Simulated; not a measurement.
# GeCl₂F₂: single points with varied inputs

How do the results and run time of GeCl₂F₂ respond when the settings are drawn wide?

Computed with an electronic-structure code, Gaussian basis. Level: the settings change from run to run.

## (1) The molecule

An earlier PBE0-D4 in a triple-zeta def2 set relaxation fixed the geometry.

SMILES `[F][Ge]([F])([Cl])[Cl]`, 5 atoms, charge 0, spin multiplicity 1.

Atoms are counted from 1 here; the program's logs count them from 0.

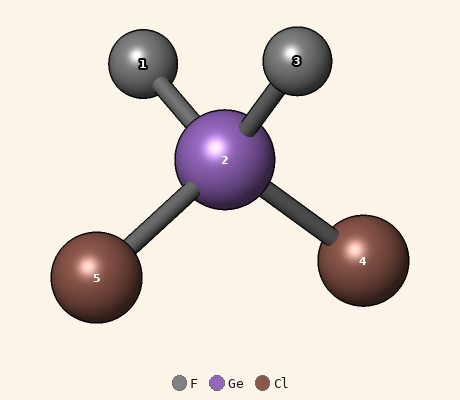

The structure; fluorine grey, germanium purple, chlorine brown; atoms are numbered from 1 in the order of the file.

Geometry (Å):

```xyz
5
charge 0, multiplicity 1
F     1.1427   -1.2279    0.5017
Ge    0.0155   -0.0356    0.0386
F    -0.8950    0.3251    1.4340
Cl   -1.2552   -0.8191   -1.4335
Cl    1.0420    1.6839   -0.5822
```

## (2) r2SCANh/def2-mTZVP

Set apart from the defaults: atoms shaken by 0.03 Å, a point charge of 1.00 e beside it.

in.yaml reads:

```yaml
crystal:
  periodic: [false, false, false]
  atoms:
    - {symbol: F, position_ang: [1.154052, -1.219423, 0.514064]}
    - {symbol: Ge, position_ang: [-0.001072, -0.058248, 0.047443]}
    - {symbol: F, position_ang: [-0.940375, 0.338095, 1.430589]}
    - {symbol: Cl, position_ang: [-1.236021, -0.807269, -1.400977]}
    - {symbol: Cl, position_ang: [1.020974, 1.667015, -0.554500]}
basis:
  gaussian: {orbitals: def2-mTZVP, point_charges: [{charge: 1.00, position_ang: [4.841, 0.585, -0.969]}]}
hamiltonian: {xc: {name: r2SCANh}}
output: {forces: true}
```

Run with:

```
dft run in.yaml --threads 4 --pin off --events-out ev --progress --plain --max-ram 10444MiB
```

The program printed, cut to the lines that bear on the results:

```text
Functional definition: r2SCANh
  name "r2SCANh"
  cite "Bursch, Neugebauer, Ehlert & Grimme, J. Chem. Phys. 156, 134105 (2022) doi:10.1063/5.0086040"
  cite "Furness, Kaplan, Ning, Perdew & Sun, J. Phys. Chem. Lett. 11, 8208 (2020) doi:10.1021/acs.jpclett.0c02405"
  cite "Furness, Kaplan, Ning, Perdew & Sun, J. Phys. Chem. Lett. 11, 9248 (2020) doi:10.1021/acs.jpclett.0c03077"
  parent r2scan
[...]
1000 factors; integrals over basis functions are off by at most 9.7e-4 eV
[...]
mean field -86999.85876270 eV, -3197.1858389071 hartree, gradient 6.3e-5 eV, S^2 0.000000; 0 other end points of the search recorded, 0 dependent functions left out
[...]
reference -86999.85876980 eV, -3197.1858391679 hartree; 42, 42 occupied and 76, 76 virtual orbitals, 1000 factors
Total energy: -86999.85876980 eV, -3197.1858391679 hartree
Atom 0 at     1.154052    -1.219423     0.514064 Å, force     0.341635    -0.034325     0.026792 eV/Å
Atom 1 at    -0.001072    -0.058248     0.047443 Å, force    -0.792979     0.168921     1.275739 eV/Å
Atom 2 at    -0.940375     0.338095     1.430589 Å, force     0.514558    -0.152706    -0.430511 eV/Å
Atom 3 at    -1.236021    -0.807269    -1.400977 Å, force    -0.506659    -0.401490    -0.746531 eV/Å
Atom 4 at     1.020974     1.667015    -0.554500 Å, force     0.509368     0.420994    -0.161189 eV/Å
Dipole moment:    -0.291067    -0.025757    -0.238197 e Å
```

Run time: 2.5 s. Hardware: 4 threads of Intel Xeon at 2.60GHz, shared host; peak memory 0.3 GiB.

Largest force 1.512 eV/Å, dipole 1.81 D.

## (3) LC-wPBE/x2c-TZVPPall

Set apart from the defaults: unrestricted orbitals, high accuracy.

in.yaml reads:

```yaml
crystal:
  periodic: [false, false, false]
  atoms:
    - {symbol: F, position_ang: [1.142657, -1.227895, 0.501652]}
    - {symbol: Ge, position_ang: [0.015499, -0.035648, 0.038586]}
    - {symbol: F, position_ang: [-0.895010, 0.325082, 1.434013]}
    - {symbol: Cl, position_ang: [-1.255206, -0.819118, -1.433548]}
    - {symbol: Cl, position_ang: [1.041959, 1.683878, -0.582204]}
basis:
  gaussian: {orbitals: x2c-TZVPPall}
magnetization: {spin_polarized: true, initial_magnetization: 0}
hamiltonian: {xc: {name: LC-wPBE}}
accuracy: high
output: {forces: true}
```

Same command.

The program printed, cut to the lines that bear on the results:

```text
Functional definition: LC-wPBE
  name "LC-wPBE"
  cite "Vydrov & Scuseria, J. Chem. Phys. 125, 234109 (2006) doi:10.1063/1.2409292"
  cite "Heyd & Scuseria, J. Chem. Phys. 120, 7274 (2004) doi:10.1063/1.1668634"
  cite "Ernzerhof & Perdew, J. Chem. Phys. 109, 3313 (1998) doi:10.1063/1.476928"
  cite "Perdew, Burke & Ernzerhof, Phys. Rev. Lett. 77, 3865 (1996) doi:10.1103/PhysRevLett.77.3865"
  parent pbe
[...]
2995 factors; integrals over basis functions are off by at most 1.6e-8 eV
576 factors; integrals over basis functions are off by at most 1.6e-9 eV
[...]
mean field -87664.15010383 eV, -3221.5980954208 hartree, gradient 7.8e-8 eV, S^2 0.000000; 0 other end points of the search recorded, 0 dependent functions left out
[...]
reference -87664.15010383 eV, -3221.5980954208 hartree; 42, 42 occupied and 152, 152 virtual orbitals, 2995 factors
Total energy: -87664.15010383 eV, -3221.5980954208 hartree
Relativity: scalar
Atom 0 at     1.142657    -1.227895     0.501652 Å, force    -0.077182     0.084397    -0.037785 eV/Å
Atom 1 at     0.015499    -0.035648     0.038586 Å, force    -0.032588     0.122863    -0.275866 eV/Å
Atom 2 at    -0.895010     0.325082     1.434013 Å, force     0.061590    -0.021365    -0.101281 eV/Å
Atom 3 at    -1.255206    -0.819118    -1.433548 Å, force     0.253465     0.157196     0.292113 eV/Å
Atom 4 at     1.041959     1.683878    -0.582204 Å, force    -0.205285    -0.343091     0.122819 eV/Å
Dipole moment:    -0.027019     0.104168    -0.232555 e Å
```

Wall time 11 s (4 threads of Intel Xeon at 2.60GHz, shared host); peak memory 1.2 GiB.

Largest force 0.418 eV/Å, dipole 1.23 D, ⟨S²⟩ 0.000.

## (4) B2GP-PLYP/cc-pVTZ-DK

Options: charge +1, multiplicity 2, atoms shaken by 0.15 Å, relativity set to none, high accuracy.

in.yaml reads:

```yaml
crystal:
  periodic: [false, false, false]
  atoms:
    - {symbol: F, position_ang: [0.885412, -0.965850, 0.558266]}
    - {symbol: Ge, position_ang: [0.026621, 0.206220, 0.043359]}
    - {symbol: F, position_ang: [-1.085287, 0.308649, 1.261554]}
    - {symbol: Cl, position_ang: [-1.196312, -0.709167, -1.137807]}
    - {symbol: Cl, position_ang: [0.829779, 1.827038, -0.631314]}
basis:
  gaussian: {orbitals: cc-pVTZ-DK}
total_charge: 1
magnetization: {spin_polarized: true, initial_magnetization: 1}
hamiltonian: {xc: {name: B2GP-PLYP}, pseudopotentials: {relativity: none}}
accuracy: high
output: {forces: true}
```

Same command.

The program printed, cut to the lines that bear on the results:

```text
Functional definition: B2GP-PLYP
  name "B2GP-PLYP"
  cite "Karton, Tarnopolsky, Lamère, Schatz & Martin, J. Phys. Chem. A 112, 12868 (2008) doi:10.1021/jp801805p"
  cite "Becke, Phys. Rev. A 38, 3098 (1988) doi:10.1103/PhysRevA.38.3098"
  cite "Lee, Yang & Parr, Phys. Rev. B 37, 785 (1988) doi:10.1103/PhysRevB.37.785"
[...]
2726 factors; integrals over basis functions are off by at most 4.5e-9 eV
[...]
mean field -86577.46133243 eV, -3181.6630196557 hartree, gradient 8.5e-8 eV, S^2 0.757429; 5 other end points of the search recorded, 0 dependent functions left out
21 core orbitals not correlated: weight in the atoms' cores, before any rotation towards them, 0.999 or more for the frozen orbitals, at most 0.000 for the correlated occupied ones
reference -86577.46135014 eV, -3181.6630203067 hartree; 21, 20 occupied and 129, 130 virtual orbitals, 2726 factors
second order -31.77767508 eV of doubles, -0.00000000 eV of singles
[...]
WARN: the results are in doubt because the basis set is contracted for relativity, which is off
Total energy: -86588.90131317 eV, -3182.0834311937 hartree
Atom 0 at     0.885412    -0.965850     0.558266 Å, force     4.419827    -4.850622     2.090739 eV/Å
Atom 1 at     0.026621     0.206220     0.043359 Å, force     0.049530     5.288805     2.535707 eV/Å
Atom 2 at    -1.085287     0.308649     1.261554 Å, force    -1.022952     0.361439     0.469723 eV/Å
Atom 3 at    -1.196312    -0.709167    -1.137807 Å, force    -4.487782    -2.823464    -4.169448 eV/Å
Atom 4 at     0.829779     1.827038    -0.631314 Å, force     1.041378     2.023842    -0.926721 eV/Å
Dipole moment:    -0.331221    -0.096733    -0.771333 e Å
In doubt: the basis set is contracted for relativity, which is off
```

Run time: 58 s. Hardware: 4 threads of Intel Xeon at 2.60GHz, shared host; peak memory 1.3 GiB.

Largest force 6.887 eV/Å, ⟨S²⟩ 0.757. The log holds a warning on this run.

## (5) r2SCAN50/aug-cc-pVDZ

in.yaml reads:

```yaml
crystal:
  periodic: [false, false, false]
  atoms:
    - {symbol: F, position_ang: [1.142657, -1.227895, 0.501652]}
    - {symbol: Ge, position_ang: [0.015499, -0.035648, 0.038586]}
    - {symbol: F, position_ang: [-0.895010, 0.325082, 1.434013]}
    - {symbol: Cl, position_ang: [-1.255206, -0.819118, -1.433548]}
    - {symbol: Cl, position_ang: [1.041959, 1.683878, -0.582204]}
basis:
  gaussian: {orbitals: aug-cc-pVDZ}
hamiltonian: {xc: {name: r2SCAN50}}
output: {forces: true}
```

The command is unchanged.

The program printed, cut to the lines that bear on the results:

```text
Functional definition: r2SCAN50
  name "r2SCAN50"
  cite "Bursch, Neugebauer, Ehlert & Grimme, J. Chem. Phys. 156, 134105 (2022) doi:10.1063/5.0086040"
  cite "Furness, Kaplan, Ning, Perdew & Sun, J. Phys. Chem. Lett. 11, 8208 (2020) doi:10.1021/acs.jpclett.0c02405"
  cite "Furness, Kaplan, Ning, Perdew & Sun, J. Phys. Chem. Lett. 11, 9248 (2020) doi:10.1021/acs.jpclett.0c03077"
  parent r2scan
[...]
1360 factors; integrals over basis functions are off by at most 2.5e-4 eV
[...]
mean field -86995.11229611 eV, -3197.0114094770 hartree, gradient 1.6e-5 eV, S^2 0.000000; 0 other end points of the search recorded, 0 dependent functions left out
[...]
reference -86995.11231077 eV, -3197.0114100159 hartree; 42, 42 occupied and 94, 94 virtual orbitals, 1360 factors
Total energy: -86995.11231077 eV, -3197.0114100159 hartree
Atom 0 at     1.142657    -1.227895     0.501652 Å, force    -0.206959     0.213368    -0.066722 eV/Å
Atom 1 at     0.015499    -0.035648     0.038586 Å, force     0.014535    -0.057820     0.128074 eV/Å
Atom 2 at    -0.895010     0.325082     1.434013 Å, force     0.171817    -0.075310    -0.240035 eV/Å
Atom 3 at    -1.255206    -0.819118    -1.433548 Å, force     0.096813     0.054360     0.121041 eV/Å
Atom 4 at     1.041959     1.683878    -0.582204 Å, force    -0.076206    -0.134597     0.057642 eV/Å
Dipole moment:    -0.029425     0.113430    -0.253242 e Å
```

Run time: 4 s. Hardware: 4 threads of Intel Xeon at 2.60GHz, shared host; peak memory 0.46 GiB.

Largest force 0.305 eV/Å, dipole 1.34 D.

## (6) revPBE/def2-SVP

Options: multiplicity 3, restricted open-shell orbitals, a grid of angular degree 23.

in.yaml: that of step 5 with these lines changed.

```diff
@@ -9,4 +9,4 @@
 basis:
-  gaussian: {orbitals: aug-cc-pVDZ}
-hamiltonian: {xc: {name: r2SCAN50}}
-output: {forces: true}
+  gaussian: {orbitals: def2-SVP, final_grid: {core_spheres: 8, valence_spheres: 7, degree: 23}}
+magnetization: {spin_polarized: false, initial_magnetization: 2}
+hamiltonian: {xc: {name: revPBE}}
```

Same command.

The program printed, cut to the lines that bear on the results:

```text
Functional definition: revPBE
  name "revPBE"
  cite "Zhang & Yang, Phys. Rev. Lett. 80, 890 (1998) doi:10.1103/PhysRevLett.80.890"
  cite "Perdew, Burke & Ernzerhof, Phys. Rev. Lett. 77, 3865 (1996) doi:10.1103/PhysRevLett.77.3865"
[...]
1037 factors; their error is unknown
[...]
mean field -86965.19171621 eV, -3195.9118484467 hartree, gradient 6.2e-6 eV, S^2 2.000000; 13 other end points of the search recorded, 0 dependent functions left out
reference -86965.19174939 eV, -3195.9118496659 hartree; 43, 41 occupied and 53, 55 virtual orbitals, 1037 factors
Total energy: -86965.19174939 eV, -3195.9118496659 hartree
```

Run time: 7 s. Hardware: 4 threads of Intel Xeon at 2.60GHz, shared host.

## (7) r2SCAN0/cc-pVTZ

Options: unrestricted orbitals, a point charge of 2.00 e beside it.

in.yaml: that of step 6 with these lines changed.

```diff
@@ -9,4 +9,5 @@
 basis:
-  gaussian: {orbitals: def2-SVP, final_grid: {core_spheres: 8, valence_spheres: 7, degree: 23}}
-magnetization: {spin_polarized: false, initial_magnetization: 2}
-hamiltonian: {xc: {name: revPBE}}
+  gaussian: {orbitals: cc-pVTZ, point_charges: [{charge: 2.00, position_ang: [4.311, -0.046, 0.553]}]}
+magnetization: {spin_polarized: true, initial_magnetization: 0}
+hamiltonian: {xc: {name: r2SCAN0}}
+output: {forces: true}
```

The command is unchanged.

The program printed, cut to the lines that bear on the results:

```text
Functional definition: r2SCAN0
  name "r2SCAN0"
  cite "Bursch, Neugebauer, Ehlert & Grimme, J. Chem. Phys. 156, 134105 (2022) doi:10.1063/5.0086040"
  cite "Furness, Kaplan, Ning, Perdew & Sun, J. Phys. Chem. Lett. 11, 8208 (2020) doi:10.1021/acs.jpclett.0c02405"
  cite "Furness, Kaplan, Ning, Perdew & Sun, J. Phys. Chem. Lett. 11, 9248 (2020) doi:10.1021/acs.jpclett.0c03077"
  parent r2scan
[...]
1304 factors; their error is unknown
[...]
mean field -87001.34991768 eV, -3197.2406378416 hartree, gradient 2.6e-5 eV, S^2 0.000000; 0 other end points of the search recorded, 0 dependent functions left out
[...]
reference -87001.34992652 eV, -3197.2406381666 hartree; 42, 42 occupied and 129, 129 virtual orbitals, 1304 factors
Total energy: -87001.34992652 eV, -3197.2406381666 hartree
Atom 0 at     1.142657    -1.227895     0.501652 Å, force     1.213276     0.220238     0.165671 eV/Å
Atom 1 at     0.015499    -0.035648     0.038586 Å, force    -2.962133    -0.297521    -0.123906 eV/Å
Atom 2 at    -0.895010     0.325082     1.434013 Å, force     0.889115    -0.130492    -0.632656 eV/Å
Atom 3 at    -1.255206    -0.819118    -1.433548 Å, force     0.643603     0.287595     0.483105 eV/Å
Atom 4 at     1.041959     1.683878    -0.582204 Å, force     0.768716    -0.011860     0.158549 eV/Å
Dipole moment:    -0.644196     0.101217    -0.395592 e Å
```

Run time: 6 s. Hardware: 4 threads of Intel Xeon at 2.60GHz, shared host; peak memory 0.78 GiB.

Largest force 2.980 eV/Å, dipole 3.66 D, ⟨S²⟩ 0.000.

## (8) PBE-QIDH/cc-pVDZ

in.yaml: that of step 7 with these lines changed.

```diff
@@ -9,5 +9,4 @@
 basis:
-  gaussian: {orbitals: cc-pVTZ, point_charges: [{charge: 2.00, position_ang: [4.311, -0.046, 0.553]}]}
-magnetization: {spin_polarized: true, initial_magnetization: 0}
-hamiltonian: {xc: {name: r2SCAN0}}
+  gaussian: {orbitals: cc-pVDZ}
+hamiltonian: {xc: {name: PBE-QIDH}}
 output: {forces: true}
```

The command is unchanged.

The program printed, cut to the lines that bear on the results:

```text
Functional definition: PBE-QIDH
  name "PBE-QIDH"
  cite "Brémond, Sancho-García, Pérez-Jiménez & Adamo, J. Chem. Phys. 141, 031101 (2014) doi:10.1063/1.4890314"
  cite "Perdew, Burke & Ernzerhof, Phys. Rev. Lett. 77, 3865 (1996) doi:10.1103/PhysRevLett.77.3865"
[...]
977 factors; integrals over basis functions are off by at most 5.7e-4 eV
[...]
mean field -86955.36382903 eV, -3195.5506802545 hartree, gradient 6.7e-6 eV, S^2 0.000000; 0 other end points of the search recorded, 0 dependent functions left out
21 core orbitals not correlated: weight in the atoms' cores, before any rotation towards them, 1.000 or more for the frozen orbitals, at most 0.000 for the correlated occupied ones
reference -86955.36383741 eV, -3195.5506805623 hartree; 21, 21 occupied and 49, 49 virtual orbitals, 977 factors
second order -22.93578718 eV of doubles, -0.00000000 eV of singles
[...]
Total energy: -86963.00909980 eV, -3195.8316387731 hartree
Atom 0 at     1.142657    -1.227895     0.501652 Å, force     0.307290    -0.318063     0.107844 eV/Å
Atom 1 at     0.015499    -0.035648     0.038586 Å, force    -0.049331     0.187447    -0.420033 eV/Å
Atom 2 at    -0.895010     0.325082     1.434013 Å, force    -0.251695     0.107959     0.363616 eV/Å
Atom 3 at    -1.255206    -0.819118    -1.433548 Å, force    -0.006340     0.008059    -0.027279 eV/Å
Atom 4 at     1.041959     1.683878    -0.582204 Å, force     0.000075     0.014597    -0.024148 eV/Å
Dipole moment:    -0.025227     0.097347    -0.217278 e Å
```

It took 3.1 s on 4 threads of Intel Xeon at 2.60GHz, shared host; peak memory 0.25 GiB.

Largest force 0.463 eV/Å, dipole 1.15 D.

## (9) B2PLYP/def2-mTZVP

This run has a grid of angular degree 23, high accuracy.

in.yaml: that of step 8 with these lines changed.

```diff
@@ -9,4 +9,5 @@
 basis:
-  gaussian: {orbitals: cc-pVDZ}
-hamiltonian: {xc: {name: PBE-QIDH}}
+  gaussian: {orbitals: def2-mTZVP, final_grid: {core_spheres: 8, valence_spheres: 7, degree: 23}}
+hamiltonian: {xc: {name: B2PLYP}}
+accuracy: high
 output: {forces: true}
```

Launched as before.

The program printed, cut to the lines that bear on the results:

```text
Functional definition: B2PLYP
  name "B2PLYP"
  cite "Grimme, J. Chem. Phys. 124, 034108 (2006) doi:10.1063/1.2148954"
  cite "Becke, Phys. Rev. A 38, 3098 (1988) doi:10.1103/PhysRevA.38.3098"
  cite "Lee, Yang & Parr, Phys. Rev. B 37, 785 (1988) doi:10.1103/PhysRevB.37.785"
[...]
2141 factors; integrals over basis functions are off by at most 1.3e-8 eV
[...]
mean field -86974.79144560 eV, -3196.2646319948 hartree, gradient 6.7e-8 eV, S^2 0.000000; 0 other end points of the search recorded, 0 dependent functions left out
21 core orbitals not correlated: weight in the atoms' cores, before any rotation towards them, 1.000 or more for the frozen orbitals, at most 0.000 for the correlated occupied ones
reference -86974.79146476 eV, -3196.2646326989 hartree; 21, 21 occupied and 76, 76 virtual orbitals, 2141 factors
second order -29.08073217 eV of doubles, -0.00000000 eV of singles
[...]
Total energy: -86982.64326245 eV, -3196.5531809418 hartree
Atom 0 at     1.142657    -1.227895     0.501652 Å, force     0.231320    -0.245323     0.099005 eV/Å
Atom 1 at     0.015499    -0.035648     0.038586 Å, force    -0.003831     0.012885    -0.029836 eV/Å
Atom 2 at    -0.895010     0.325082     1.434013 Å, force    -0.185377     0.072256     0.289671 eV/Å
Atom 3 at    -1.255206    -0.819118    -1.433548 Å, force    -0.227420    -0.144545    -0.256264 eV/Å
Atom 4 at     1.041959     1.683878    -0.582204 Å, force     0.185308     0.304727    -0.102576 eV/Å
Dipole moment:    -0.026805     0.103386    -0.230785 e Å
```

Wall time 6 s (4 threads of Intel Xeon at 2.60GHz, shared host); peak memory 0.58 GiB.

Largest force 0.372 eV/Å, dipole 1.22 D.

## (10) B2GP-PLYP/def2-TZVP

Set apart from the defaults: multiplicity 3, high accuracy.

in.yaml: that of step 9 with these lines changed.

```diff
@@ -9,5 +9,5 @@
 basis:
-  gaussian: {orbitals: def2-mTZVP, final_grid: {core_spheres: 8, valence_spheres: 7, degree: 23}}
-hamiltonian: {xc: {name: B2PLYP}}
+  gaussian: {orbitals: def2-TZVP}
+magnetization: {spin_polarized: true, initial_magnetization: 2}
+hamiltonian: {xc: {name: B2GP-PLYP}}
 accuracy: high
-output: {forces: true}
```

Same command.

The program printed, cut to the lines that bear on the results:

```text
Functional definition: B2GP-PLYP
  name "B2GP-PLYP"
  cite "Karton, Tarnopolsky, Lamère, Schatz & Martin, J. Phys. Chem. A 112, 12868 (2008) doi:10.1021/jp801805p"
  cite "Becke, Phys. Rev. A 38, 3098 (1988) doi:10.1103/PhysRevA.38.3098"
  cite "Lee, Yang & Parr, Phys. Rev. B 37, 785 (1988) doi:10.1103/PhysRevB.37.785"
[...]
2879 factors; integrals over basis functions are off by at most 1.6e-8 eV
[...]
mean field -86958.95800727 eV, -3195.6827638684 hartree, gradient 2.2e-8 eV, S^2 2.013231; 9 other end points of the search recorded, 0 dependent functions left out
21 core orbitals not correlated: weight in the atoms' cores, before any rotation towards them, 1.000 or more for the frozen orbitals, at most 0.000 for the correlated occupied ones
reference -86958.95802404 eV, -3195.6827644846 hartree; 22, 20 occupied and 141, 143 virtual orbitals, 2879 factors
second order -34.35887584 eV of doubles, -0.00000000 eV of singles
Total energy: -86971.32721934 eV, -3196.1373240278 hartree
```

Wall time 55 s (4 threads of Intel Xeon at 2.60GHz, shared host); peak memory 1.4 GiB.

⟨S²⟩ 2.013.

## (11) All runs side by side

```csv
level,charge,multiplicity,geometry,functions,energy (eV),time
r2SCANh/def2-mTZVP,0,1,"shaken, point charge",118,-86999.859,2.5 s
LC-wPBE/x2c-TZVPPall,0,1,relaxed,194,-87664.150,11 s
B2GP-PLYP/cc-pVTZ-DK,1,2,shaken,171,-86588.901,58 s
r2SCAN50/aug-cc-pVDZ,0,1,relaxed,136,-86995.112,4 s
revPBE/def2-SVP,0,3,relaxed,96,-86965.192,7 s
r2SCAN0/cc-pVTZ,0,1,"relaxed, point charge",171,-87001.350,6 s
PBE-QIDH/cc-pVDZ,0,1,relaxed,91,-86963.009,3.1 s
B2PLYP/def2-mTZVP,0,1,relaxed,118,-86982.643,6 s
B2GP-PLYP/def2-TZVP,0,3,relaxed,184,-86971.327,55 s
```

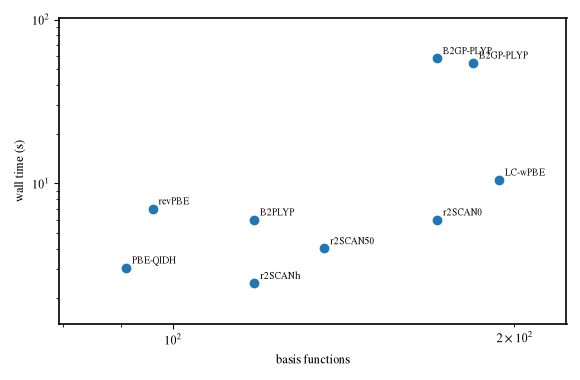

Wall time against the number of basis functions (shared host).

## (12) Results

```
                                         quantity                       value
                                             runs                           9
                                         quickest   r2SCANh/def2-mTZVP, 2.5 s
                                          slowest  B2GP-PLYP/cc-pVTZ-DK, 58 s
spread of total energies, same state and geometry                    701.1 eV
                  dipole, same state and geometry              1.15 to 1.34 D
```

In words: Run time spans a factor of 24, from r2SCANh/def2-mTZVP to B2GP-PLYP/cc-pVTZ-DK. The jobs differ in tasks and options as well as level. The totals spread over 701 eV; they can't be compared across methods or bases. Some of these runs are scalar-relativistic and others not, which shifts the totals of all-electron atoms past neon by several eV an atom and more; core potentials, where a basis has them, take the core out of the total altogether. At the PBE0-D4/def2-TZVP geometry and in the same state, the sound runs without point charges leave forces up to 0.46 eV/Å (PBE-QIDH/cc-pVDZ). At that geometry and state the dipole changes by 17 % between the lowest and highest value.
